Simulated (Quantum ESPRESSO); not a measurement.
# The K absorption edge of K with and without a core hole

K (space group Im3̄m, No. 229), a = 5.225 Å. Quantum ESPRESSO's XSpectra gave the spectrum, with LDA and dipole transitions into the empty bands. Each line is drawn as a Lorentzian of 0.4 eV half width that widens to 1.75 eV at 25 eV.

Both curves are for the same site and scaled to the same mean over the first 20 eV, so a change of the whole doesn't show. Each counts energy from its own Fermi level.

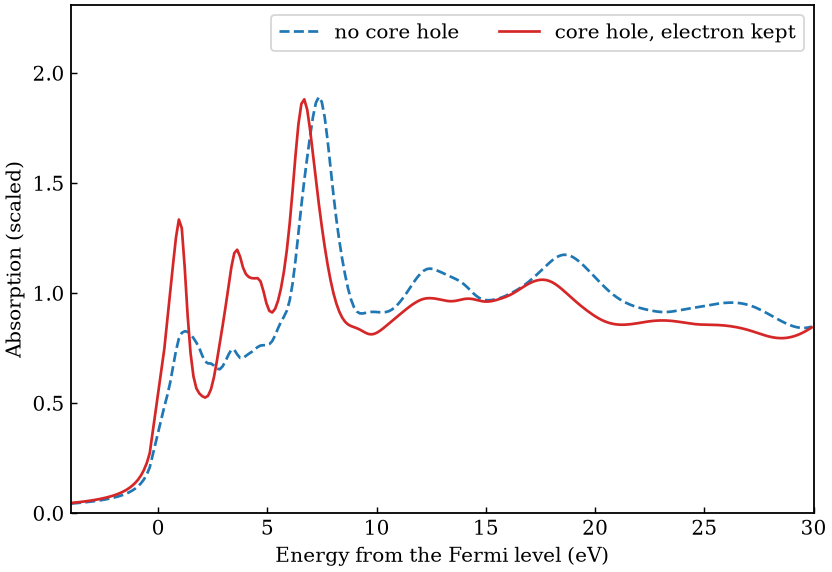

With the hole, the first 6 eV of the scaled curve hold 28 % more weight than without it. Point by point the curves differ by up to 31 % of the greatest height. A core hole attracts the excited electron and pulls the empty states of its atom down. A strong maximum moves from 7.4 to 6.7 eV. The cell is small for a core hole: its images are 7.4 Å away.

Values given without a source come from calculations.

Run times and hardware (LDA, K, cutoff 46 Ry), all on 4 MPI ranks of Arm Neoverse V1, shared host:

| program | run | atoms | k-mesh | core hole | wall time |
| --- | --- | --- | --- | --- | --- |
| Quantum ESPRESSO's pw.x | SCF | 1 | 7×7×7 | – | 3.7 s |
| Quantum ESPRESSO's xspectra.x | absorption spectrum | 1 | 8×8×8 | – | 56 s |
| Quantum ESPRESSO's pw.x | SCF | 4 | 5×5×5 | XCH | 18 s |
| Quantum ESPRESSO's xspectra.x | absorption spectrum | 4 | 6×6×6 | XCH | 3.4 min |

Each time is that of one step. Some steps read the files of earlier runs, which need not all be listed here.

[This study's Quantum ESPRESSO runs used version 7.5.]
